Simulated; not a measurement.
# Si3N4 (P6_3/m):Sc_Si, thermodynamic levels from a 126-atom cell, part 2 of 2

Aim: at which Fermi levels does Sc_Si in Si3N4 (P6_3/m) change its charge? The model is a cell of 126 host atoms with 1 Si taken out and 1 Sc put in.

Place-levels on PBEsol runs: charge-transition levels and formation energies with image-charge correction and potential alignment at the atomic sites; PAW set soft_1.

So far: Set-up; Charge states.

## 3. place-levels, PBEsol

A charged cell interacts with its images and the background, and its potential has another zero than the host's. place-levels removes the first by a point-charge model, screened by the static dielectric constant since the ions have relaxed around the charge, and the second by comparing potentials at atoms far from the defect.

The host is a run of the defect-free crystal in the same cutoffs, grids and k-points, so that basis and sampling errors cancel in part in the differences. Its band edges come from a run of the primitive cell that searches the zone for them. The host is run in a cell of 42 atoms on a matching mesh. Chemical potentials are energies per atom of Si (diamond) and Sc (hcp), run with the same functional and cutoff.

levels.point.yaml reads:

```yaml
host:
  run: host.point.run
  levels_from: { run: edges.point.run }
states: [qm2_M1.point.run, qm1.point.run]
geometry_from:
  qm2_M1.point.run: qm2_M1.relax.run
  qm1.point.run: qm1.relax.run
  host.point.run: host.relax.run
chemical_potentials:
  Si:
    energy: -621.49341
    dataset: <sha256 of the dataset>
  Sc:
    energy: -2111.370851
    dataset: <sha256 of the dataset>
epsilon: [4.29, 4.29, 4.37]
static_epsilon: [8.29, 8.29, 8.25]
vertical:
  - { from: qm2_M1.point.run, to: qm2_M1.point_neutral.run }
  - { from: qm1.point.run, to: qm1.point_neutral.run }
```

The run is started by

```
dft place-levels levels.point.yaml -- --threads 8 --pin off --max-ram 15073MiB
```

What it wrote:

```text
[... repeated set-up lines and file paths are left out, and long positions are rounded to six places ...]
(-1/-2) 4.531 eV above the valence edge (+4.751 eV without the band-filling correction), in the conduction band
formation energy of charge -1: +2.259 eV with the Fermi level at the valence edge
formation energy of charge -2: +6.789 eV with the Fermi level at the valence edge
vertical -2 to 0: no energy, since no alignment is typed
  the change from vertical[0].from (qm2_M1.point.run) to vertical[0].to (qm2_M1.point_neutral.run): by its potential at epsilon [4.29, 4.29, 4.37] it stands at 0.469 0.551 0.583, with an rms radius of about 4.2 Å (2.6 2.6 2.0 Å across the planes of the cell's [...]
vertical -1 to 0: no energy, since no alignment is typed
  the change from vertical[1].from (qm1.point.run) to vertical[1].to (qm1.point_neutral.run): by its potential at epsilon [4.29, 4.29, 4.37] it stands at 0.355 0.396 0.583, with an rms radius of about 6.0 Å (3.7 3.4 3.3 Å across the planes of the cell's [...]
  edges by pbesol of host.levels_from (edges.point.run), its mesh sampled to repeats of 26.19 Å (the valence edge +0.130 eV and the conduction edge -0.336 eV from those of the host's own run), gap 4.186 eV; the host is sampled to repeats of 26.41 Å
  the defect's cells are sampled to repeats of 26.41 Å, like sampling
  charge -1: -62443.8858 eV with its correction of +0.126 eV, at epsilon [8.29, 8.29, 8.25], aligned at sites: +0.0926 eV, mean over 89 atomic sites at or beyond 4.37 Å from the defect at [0.3528, 0.4732, 0.5833], with +0.000000 for the charge's moments and [...]
  charge -2: -62431.0134 eV with its correction of +0.598 eV, at epsilon [8.29, 8.29, 8.25], aligned at sites: +0.1378 eV, mean over 89 atomic sites at or beyond 4.37 Å from the defect at [0.3528, 0.4732, 0.5833], with +0.012391 for the charge's moments and [...]
  of states[1] (qm1.point.run): it parts from the run at its places by a charge that spreads by about 3.3 Å along one vector (1.5 Å or more is wide), by its potential at epsilon [4.29, 4.29, 4.37], taken for that of held ions (one typed too small widens it), [...]
  of states[0] (qm2_M1.point.run): it parts from the run at its places by a charge that spreads by about 2.6 Å along one vector (2 Å or more is wide), by its potential at epsilon [4.29, 4.29, 4.37], taken for that of held ions (one typed too small widens it), [...]
  of vertical[0].from (qm2_M1.point.run): stability_check_not_made; [...]
  vertical[0].to (qm2_M1.point_neutral.run): levels filled in part (TS 0.002 eV): its energy is of no whole electron's
  of vertical[0].to (qm2_M1.point_neutral.run): its moments are held at its close (magnetization.spin_locking), by a field of 0.006 eV a Bohr magneton, and its energy and levels are of the state that this holds: a run that lets them go can end lower
  of vertical[1].from (qm1.point.run): it parts from the run at its places by a charge that spreads by about 3.3 Å along one vector (1.5 Å or more is wide), by its potential at epsilon [4.29, 4.29, 4.37], taken for that of held ions (one typed too small [...]
  vertical[1].to (qm1.point_neutral.run): levels filled in part (TS 0.003 eV): its energy is of no whole electron's
  of vertical[1].to (qm1.point_neutral.run): its moments are held at its close (magnetization.spin_locking), by a field of 0.007 eV a Bohr magneton, and its energy and levels are of the state that this holds: a run that lets them go can end lower
```

Wall time 0.37 s (8 threads of Arm Neoverse V2, shared host).

Levels between the charges placed, in eV above the valence top:

|  | gap (eV) | (−1/−2) |
| --- | --- | --- |
| PBEsol | 4.19 | 4.53 |

Corrections by state:

| charge | moment (μB) | image terms and alignment (eV) | band filling (eV) | ε used | over the lowest of its charge, as the program ranks them, band filling apart (eV) |
| --- | --- | --- | --- | --- | --- |
| −1 | 0.0 | 0.126 | - | principal values (8.25, 8.29, 8.29) | 0.000 |
| −2 | 1.0 | 0.598 | -0.220 | principal values (8.25, 8.29, 8.29) | 0.000 |

The charged structures listed were also run neutral, and place-levels reads from each pair, by the potential or the spins, how wide the charge is by which they differ; that can be the carrier of either run.

| charge | rms radius (Å) | spread where it is widest against the cell (Å) | wide from (Å) | reading |
| --- | --- | --- | --- | --- |
| −1 | 6.0 | 3.33 | 1.51 | wide |
| −2 | 4.2 | 2.61 | 1.98 | wide |

The neutral runs of these pairs need not share the spin of the lowest neutral state, and very wide values only mean spread over the cell.

From the program's caveats on the states, each cut to its opening words:

- charge −1: it parts from the run at its places by a charge that spreads by about 3.3 Å along one vector (1.5 Å or more is wide), by its potential at epsilon [4.29, 4.29, [...]
- charge −2 (1 μB): it parts from the run at its places by a charge that spreads by about 2.6 Å along one vector (2 Å or more is wide), by its potential at epsilon [4.29, 4.29, [...]
- charge −2 (1 μB): a band-filling correction moves a carrier to the host's band edge, which changes its energy by -0.220 eV
- charge −2 (1 μB): flagged: stability check not made

The host's formation energy from the elements is -1.218 eV per atom; it sets how far the chemical potentials can move.

Limit set by the element alone; other compounds of these elements are not counted. Chemical potentials from the elements' reference states: N 0.00 eV, Si -2.84 eV, Sc 0.00 eV. Formation energy by charge state (N-rich; gap 4.19 eV):

| charge | at valence top (eV) | at conduction bottom (eV) | correction included (eV) |
| --- | --- | --- | --- |
| −1 | -0.58 | -4.77 | 0.13 |
| −2 | 3.95 | -4.42 | 0.38 |

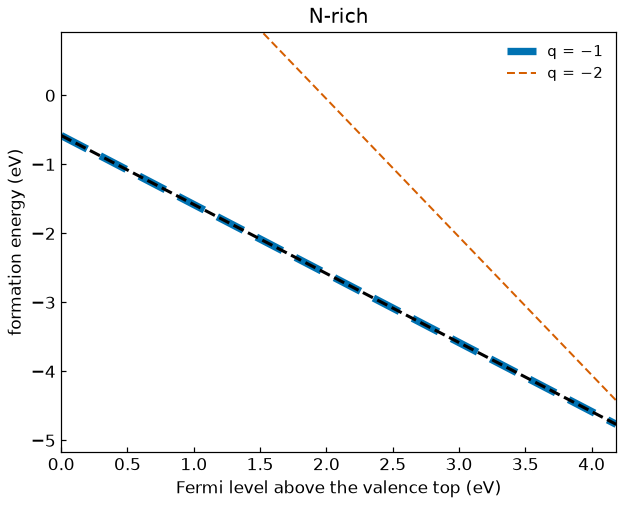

Formation energy against Fermi level; the thick line follows the lowest charge state.

Limit set by the element alone; other compounds of these elements are not counted. Chemical potentials from the elements' reference states: Si 0.00 eV, N -2.13 eV, Sc 0.00 eV. Formation energy by charge state (Si-rich; gap 4.19 eV):

| charge | at valence top (eV) | at conduction bottom (eV) | correction included (eV) |
| --- | --- | --- | --- |
| −1 | 2.26 | -1.93 | 0.13 |
| −2 | 6.79 | -1.58 | 0.38 |

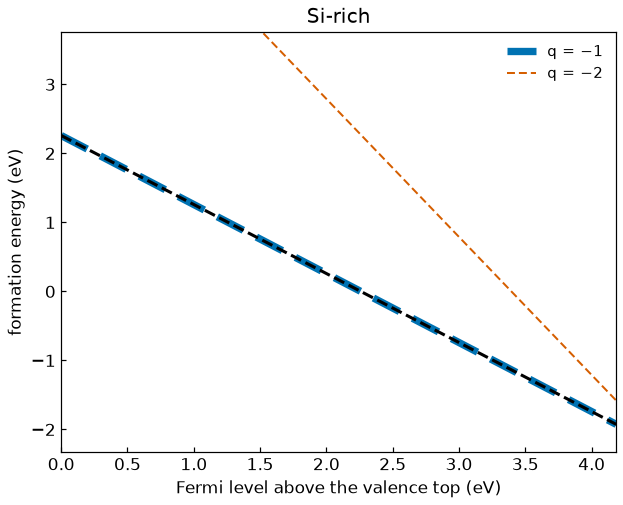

Formation energy against Fermi level; the thick line follows the lowest charge state.

The charge transition levels (eV, zero at the valence-band top of the host):

|  | conduction bottom | valence top |
| --- | --- | --- |
| Sc_Si | 4.19 | 0.00 |

|  | level | energy (eV) |
| --- | --- | --- |
| Sc_Si | (−1/−2) | 4.53 |

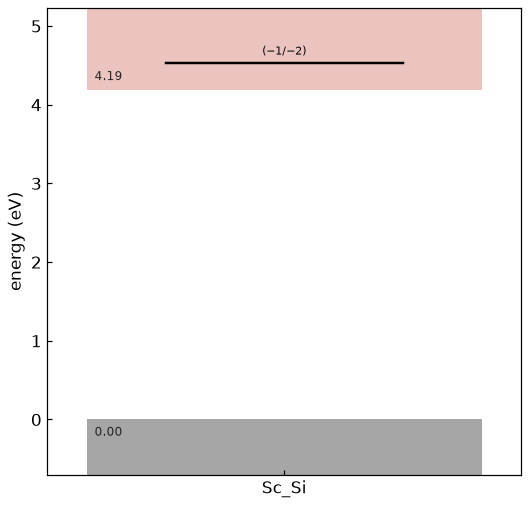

Charge transition levels. Shaded: valence and conduction bands.

## 4. The same at the relaxations' own k-points

The relaxations' own energies give the levels at their sampling, for comparison.

levels.relax_mesh.yaml reads:

```yaml
host:
  run: host.relax.run
  levels_from: { run: edges.relax.run }
states: [qm2_M1.relax.run, qm1.relax.run]
chemical_potentials:
  Si:
    energy: -621.49341
    dataset: <sha256 of the dataset>
  Sc:
    energy: -2111.370851
    dataset: <sha256 of the dataset>
```

The run is started by

```
dft place-levels levels.relax_mesh.yaml -- --threads 8 --pin off --max-ram 15073MiB
```

What it wrote:

```text
[...]
formation energy of charge -1: +2.257 eV with the Fermi level at the valence edge
formation energy of charge -2: +6.789 eV with the Fermi level at the valence edge
  edges by pbesol of host.levels_from (edges.relax.run), its mesh sampled to repeats of 26.19 Å (the valence edge +0.231 eV and the conduction edge -0.359 eV from those of the host's own run), gap 4.186 eV; the host is sampled to repeats of 15.83 Å
[... the lines on each state left out ...]
```

The job ended after 0.11 s (8 threads).

Levels between neighbouring charges, in eV above the valence top:

|  | gap (eV) | (−1/−2) |
| --- | --- | --- |
| one point at (¼, ¼, ¼) | 4.19 | 4.53 |
| a 2×2×2 shifted mesh | 4.19 | 4.53 |

Going from one point at (¼, ¼, ¼) to a 2×2×2 shifted mesh moves formation energies against the elements by up to 0.00 eV; band-filling terms, which differ between samplings, are in these energies.

## 5. Outcome

- gap of the host: 4.19 eV (PBEsol)
- level (minus 1/minus 2): 4.53 eV above the valence top, past the conduction bottom (4.75 eV above the valence top without the band-filling term)
- lowest of the charges placed, just above the valence top (0.02 eV): −1
- lowest of the charges placed, just below the conduction bottom (0.02 eV): −1
- lowest formation energy at mid-gap of the charges run, N-rich: -2.68 eV
- lowest formation energy at mid-gap of the charges run, Si-rich: 0.17 eV

**Reading.** Of the charges placed (−2 and −1), −1 is the lowest from 0.02 eV above the valence top to 0.02 eV below the conduction bottom, a gap of 4.19 eV. Charges above −1 were not placed, so these runs say nothing of levels that involve them. States placed: −1 at 0 μB; −2 at 1 μB. Other spin states or structures, where not listed, weren't placed. The program finds carriers beyond a band edge of the host and adds a band-filling term at charge −2 (-0.22 eV); steps to such a charge show no bound level, and a defect level inside a band would be read the same way. Sc is taken at its element; compounds, which aren't counted here, bound the chemical potentials and would shift these formation energies. The lowest formation energy (N-rich) is negative across the gap: either these chemical potentials lie beyond what competing compounds allow, or the charged defect would drive the Fermi level out of the gap. Going from one point at (¼, ¼, ¼) to a 2×2×2 shifted mesh moves formation energies against the elements by up to 0.00 eV; band-filling terms, which differ between samplings, are in these energies. Limits: the images are only 8.7 Å apart; PBEsol makes the gap too small and tends to spread out bound carriers; where a gas molecule sets a chemical potential or the host's formation energy, its binding is uncorrected.

[Logs are printed without paths, hosts, clocks, repeated set-up lines and the standing remarks that a program may print on its own settings, such as how far it seeks lower states.]

[Hosts, paths, dates, database ids (printed as entryN), source tags and the programs' standing remarks are cut or masked in the printed files.]

[Where a table of states has a column of steps, it counts the stored structures, which are thinned; the runs took as many ionic steps or more.]

[A defect's name tells the site on which it was built; relaxed atoms can leave that site.]

[For some hosts the program warned that the k-mesh of the response run may be too coarse for force constants and the static dielectric constant; such warnings are not shown here.]
